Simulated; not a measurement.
## CH₇BSe: saddle-point search

The run: saddle-point search of CH₇BSe. Method and program: RKS PBE0-D4/def2-TZVP.

The geometry is a guess of a transition state. The reaction was set up to form B1–Se6 and C2–H5 and to break B1–C2 and H5–Se6 (atoms counted from 1 in the order of the input); sticks are drawn by distance alone. Figures and captions count atoms from 1; the log counts them from 0 in places.

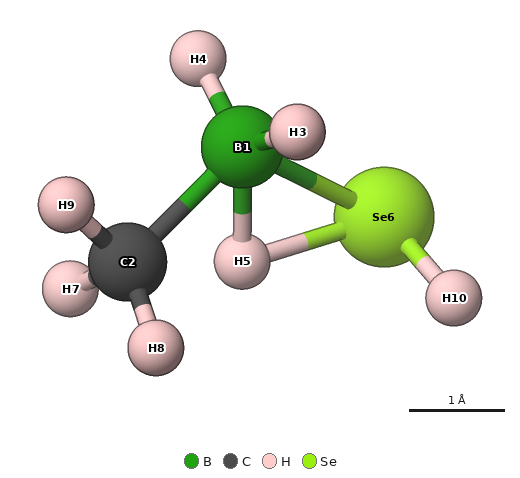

Fig. 1: The structure as given in the input (ball-and-stick view, seen at a tilt; atoms are numbered from 1 in the order of the input). Bond lengths as drawn: B–C 1.72 Å, B–H 1.21 to 1.38 Å, B–Se 2.20 Å, C–H 1.10 Å and H–Se 1.47 to 1.74 Å.

**The input**
```yaml
crystal:
  periodic: [false, false, false]
  atoms:
    - {symbol: B, position_ang: [0.578362, 0.575307, 0.065853]}
    - {symbol: C, position_ang: [-0.958289, 0.160309, -0.589785]}
    - {symbol: H, position_ang: [0.424931, 1.221644, 1.071308]}
    - {symbol: H, position_ang: [1.297889, 0.952947, -0.827591]}
    - {symbol: H, position_ang: [0.116167, -0.717938, -0.065665]}
    - {symbol: Se, position_ang: [1.591157, -1.278560, 0.663032]}
    - {symbol: H, position_ang: [-0.992114, -0.456177, -1.500707]}
    - {symbol: H, position_ang: [-1.713575, -0.195681, 0.125223]}
    - {symbol: H, position_ang: [-1.225601, 1.187956, -0.882760]}
    - {symbol: H, position_ang: [0.881073, -1.449904, 1.941092]}
basis:
  gaussian: {orbitals: def2-TZVP}
hamiltonian: {xc: pbe0, dispersion: d4}
saddle:
  f_tol: 0.01
  max_steps: 50
  order_check: false
  mode_guess:
    - [0.3526, -0.1782, 0.1838]
    - [-0.0093, -0.2079, 0.0136]
    - [-0.0465, 0.0063, -0.0101]
    - [-0.0227, -0.0003, -0.0232]
    - [-0.5327, 0.5056, -0.2734]
    - [0.1349, 0.1122, 0.0609]
    - [-0.0751, -0.0784, -0.0528]
    - [-0.0678, -0.0707, -0.0025]
    - [0.2560, -0.1009, 0.1192]
    - [0.0106, 0.0123, -0.0155]
```

**Log**
```
Functional definition: PBE0
  name "PBE0"
  cite "Adamo & Barone, J. Chem. Phys. 110, 6158 (1999) doi:10.1063/1.478522"
  cite "Perdew, Burke & Ernzerhof, Phys. Rev. Lett. 77, 3865 (1996) doi:10.1103/PhysRevLett.77.3865"
  parent pbe
  parameter a = 0.25
  parameter kappa = 0.804
  parameter beta = 0.06672455060314922
  exchange = (1 - a)*pbe_x(kappa = kappa, mu = beta*pi^2/3) + a*exact_x
  correlation = pbe_c(beta = beta)
1069 factors; their error is unknown
mean field evaluation 1: about -67159.0171 eV, gradient 5.2e1 eV
mean field evaluation 2: about -67151.5384 eV, gradient 7.0e1 eV
mean field evaluation 4: about -67165.8499 eV, gradient 3.8e0 eV
mean field evaluation 8: about -67166.2825 eV, gradient 8.4e-2 eV
mean field evaluation 16: about -67166.2825 eV, gradient 3.2e-5 eV
mean field -67166.28251519 eV, -2468.3153554918 hartree, gradient 3.2e-5 eV, S^2 0.000000; 0 other end points of the search recorded, 0 dependent functions left out
the calculation of the forces begins
reference -67166.28254448 eV, -2468.3153565680 hartree; 26, 26 occupied and 126, 126 virtual orbitals, 1069 factors
these checks for a lower state are left out or cut short: stability, starts, cluster_reference, orbital_swaps, neighbouring_geometries, increment
1069 factors; their error is unknown
mean field -67166.28264240 eV, -2468.3153601666 hartree, gradient 2.4e-6 eV, S^2 0.000000; 0 other end points of the search recorded, 0 dependent functions left out
[... from here on the field's lines of each further geometry are left out, up to the last ...]
saddle step   1: F+E_penalty+E_count = -67166.42455814 eV  max|allowed force component| = 2.584e-1 eV/Å  curvature = -4.8991 eV/Å²  mode residual = 2.46e-1 eV/Å²  Δτ_max = 0.0000 Å  (1 rotations, 3 force calls, 71 SCF iters)  cluster: 3 rotations left out, max|force component along them| = 7.566e-8 eV/Å
saddle step   2: F+E_penalty+E_count = -67166.43223514 eV  max|allowed force component| = 6.504e-2 eV/Å  curvature = -4.9630 eV/Å²  mode residual = 2.01e-1 eV/Å²  Δτ_max = 0.0107 Å  (1 rotations, 3 force calls, 77 SCF iters)  cluster: 3 rotations left out, max|force component along them| = 2.578e-8 eV/Å
saddle step   3: F+E_penalty+E_count = -67166.43273455 eV  max|allowed force component| = 2.126e-2 eV/Å  curvature = -4.9835 eV/Å²  mode residual = 2.59e-1 eV/Å²  Δτ_max = 0.0054 Å  (1 rotations, 3 force calls, 76 SCF iters)  cluster: 3 rotations left out, max|force component along them| = 2.469e-8 eV/Å
saddle step   4: F+E_penalty+E_count = -67166.43280380 eV  max|allowed force component| = 1.330e-2 eV/Å  curvature = -4.9914 eV/Å²  mode residual = 2.11e-1 eV/Å²  Δτ_max = 0.0035 Å  (1 rotations, 3 force calls, 77 SCF iters)  cluster: 3 rotations left out, max|force component along them| = 2.484e-8 eV/Å
saddle step   5: F+E_penalty+E_count = -67166.43282386 eV  max|allowed force component| = 1.048e-2 eV/Å  curvature = -4.9959 eV/Å²  mode residual = 1.47e-1 eV/Å²  Δτ_max = 0.0008 Å  (1 rotations, 3 force calls, 78 SCF iters)  cluster: 3 rotations left out, max|force component along them| = 2.480e-8 eV/Å
saddle step   6: F+E_penalty+E_count = -67166.43283113 eV  max|allowed force component| = 5.906e-3 eV/Å  curvature = -5.0068 eV/Å²  mode residual = 1.29e-1 eV/Å²  Δτ_max = 0.0008 Å  (1 rotations, 15 force calls, 342 SCF iters)  cluster: 3 rotations left out, max|force component along them| = 2.478e-8 eV/Å
the calculation of the forces begins
reference -67166.29094271 eV, -2468.3156651974 hartree; 26, 26 occupied and 126, 126 virtual orbitals, 1069 factors
1069 factors; their error is unknown
mean field evaluation 288: about -67165.8849 eV, gradient 7.6e-2 eV
mean field -67166.29085485 eV, -2468.3156619686 hartree, gradient 8.9e-6 eV, S^2 0.000000; 1 other end points of the search recorded, 0 dependent functions left out
the calculation of the forces begins
reference -67166.29088405 eV, -2468.3156630418 hartree; 26, 26 occupied and 126, 126 virtual orbitals, 1069 factors
saddle step   7: F+E_penalty+E_count = -67166.43284808 eV  max|allowed force component| = 5.650e-4 eV/Å  curvature = -4.9687 eV/Å² (error put at 0.0031; -4.9716 at half of saddle.amplitude)  mode residual = 8.50e-2 eV/Å²  Δτ_max = 0.0077 Å  (1 rotations, 8 force calls, 187 SCF iters)  cluster: 3 rotations left out, max|force component along them| = 2.486e-8 eV/Å
```

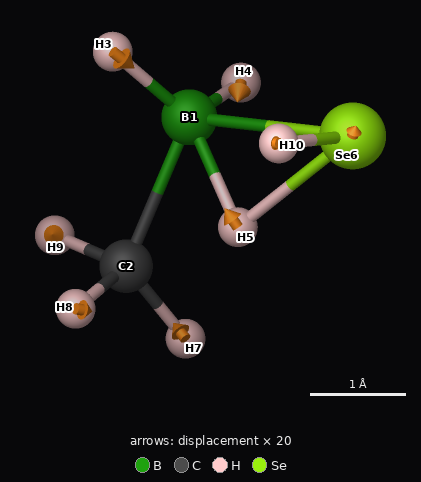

Fig. 2: The starting structure with the displacements as orange arrows, magnified 20 times (ball-and-stick view, seen at a tilt). The two geometries are laid on each other by the best rigid fit. The largest move after the best rigid fit is that of H3, 0.016 Å. Largest moves by element: H 0.016 Å, Se 0.007 Å, C 0.004 Å, B 0.003 Å. Distances before and after: B1–H3 1.205 → 1.191 Å, B1–H5 1.380 → 1.368 Å, C2–H7 1.100 → 1.092 Å, H5–Se6 1.738 → 1.743 Å. (Atoms are counted from 1 in the order of the input.)

```
Total energy: -67166.43287728 eV, -2468.3208811969 hartree
Atom 0 at     0.577889     0.574528     0.063371 Å, force    -0.000160    -0.000546    -0.000174 eV/Å
Atom 1 at    -0.960878     0.161486    -0.591966 Å, force    -0.000088     0.000179    -0.000319 eV/Å
Atom 2 at     0.427676     1.212141     1.058574 Å, force    -0.000022     0.000104     0.000181 eV/Å
Atom 3 at     1.288583     0.943208    -0.823038 Å, force     0.000105     0.000169    -0.000065 eV/Å
Atom 4 at     0.117828    -0.708210    -0.058330 Å, force     0.000224     0.000003    -0.000047 eV/Å
Atom 5 at     1.595819    -1.278235     0.668071 Å, force    -0.000134     0.000214    -0.000328 eV/Å
Atom 6 at    -0.990700    -0.444284    -1.500286 Å, force    -0.000063     0.000379     0.000565 eV/Å
Atom 7 at    -1.707706    -0.199173     0.116940 Å, force     0.000067     0.000019    -0.000153 eV/Å
Atom 8 at    -1.227079     1.183796    -0.872770 Å, force     0.000207    -0.000563     0.000088 eV/Å
Atom 9 at     0.878567    -1.445354     1.939433 Å, force    -0.000137     0.000042     0.000252 eV/Å
Dipole moment:    -0.340701    -0.108423    -0.013580 e Å
```

**Key numbers**

```csv
quantity,value
outcome,converged
total energy,−67166.4329 eV
mean-field energy,−67166.2909 eV
dispersion energy,−0.1420 eV
largest force (length of the vector) at the end,0.001 eV/Å
dipole moment,1.72 D
hardware,"4 CPU threads, shared host"
wall time,57 s (CPU time 3.6 min)
peak memory,0.33 GiB
```

The order of the saddle point was not checked.
